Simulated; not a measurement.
System: TiCrCuS4, space group P2/m.

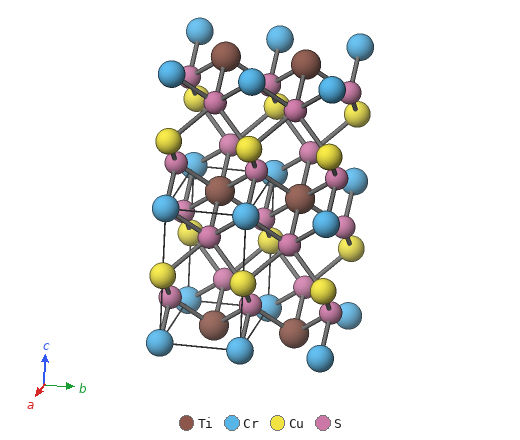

The structure (titanium brown, chromium blue, copper yellow, sulfur pink). 1×2×2 cells are drawn. Some periodic images of atoms are drawn too.

Symmetry: P2/m, No. 10, monoclinic system. The conventional cell has a = 5.855 Å, b = 3.456 Å, c = 5.902 Å, α = 90.00°, β = 92.63°, γ = 90.00°. Nearest to Ti lie 6 S at 2.43 Å. Nearest to Cr lie 6 S at 2.40 to 2.42 Å. Cu has 6 S at 2.39 to 2.55 Å nearest. S has 1 Cu at 2.39 Å and 1 Cr at 2.40 Å and 2 Ti at 2.43 Å nearest. Nearest to S lie 2 Cr at 2.42 Å and 1 Ti at 2.43 Å and 2 Cu at 2.55 Å. Farther neighbours and most contacts between anions are not listed.

```xyz
7
Lattice="5.8553 0.0000 0.0000 0.0000 3.4560 0.0000 -0.2704 0.0000 5.8956" Properties=species:S:1:pos:R:3 pbc="T T T"
Ti    2.9276    1.7280    0.0000
Cr    0.0000    0.0000    0.0000
Cu   -0.1352    0.0000    2.9478
S     3.9047    0.0000    1.3991
S     0.9381    1.7280    1.4033
S     4.6468    1.7280    4.4923
S     1.6802    0.0000    4.4965
```

Method: LDA with U = 2.8 eV on Cr d, U = 4.8 eV on Cu d and U = 2.4 eV on Ti d; plane-wave spin-polarised DFT, collinear, default PAW files, self-consistent single point. Run with cutoff 420 eV, 6×8×6 k-mesh, Fermi-Dirac occupations, smearing width 0.1 eV, initial order ferro +++, supercell matrix ([1, 0, 0], [0, 1, 0], [0, 0, 1]), start orbitals atoms, PAW set soft 2, starting moments 1 3 1 0 0 0 0 μB. The run is spin-polarised. Functional: LDA with U = 2.8 eV on Cr d, U = 4.8 eV on Cu d and U = 2.4 eV on Ti d. The cell is a computed entry of a database, at its computed volume; whether it is the phase that this substance takes at low temperature was not checked, so the results belong to this structure alone. This state has no gap, for one spin at least.

Question: Give the site moment at this level of theory.

The site moments add up to 2.64 μB, near the cell's 2.98 μB; the rest lies between the atoms. Symmetry leaves 5 kinds of site among the 7 atoms, and equivalent atoms carry values of equal size. Of the site moment by atom, the largest in size is 2.79 μB, on Cr2.

Site moment by atom:

| atom | site moment (μB) |
| --- | --- |
| Ti1 | 0.02 |
| Cr2 | 2.79 |
| Cu3 | 0.00 |
| S4 | -0.03 |
| S5 | -0.06 |
| S6 | -0.06 |
| S7 | -0.03 |

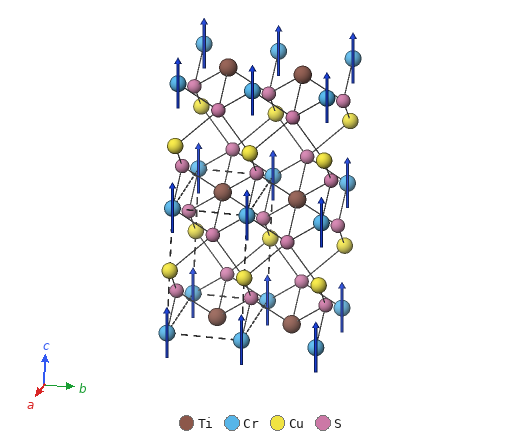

Site moment as arrows, the longest 2.79 μB. Up and down stand for the sign. Arrows give size and sign along the axis of quantisation, drawn up and down the page. 1×2×2 cells are drawn.

Measured cost: 27 s on 4 threads of Arm Neoverse V2, shared host (SCF, LDA+U, spin-polarised, TiCrCuS4, 7 atoms, k-mesh 6×8×6, cutoff 420 eV).

[Logs and program files are shortened in this print: banners, set-up blocks, solver, clock and traceback lines can be left out without a mark of their own.]

[Logs are printed without paths, hosts, clocks, repeated set-up lines and the standing remarks that a program may print on its own settings, such as how far it seeks lower states.]

[Hosts, paths, dates, database ids (printed as entryN), source tags and the programs' standing remarks are cut or masked in the printed files.]

[Where a cell is said to come from a database of computed structures, the database is the Materials Project.]
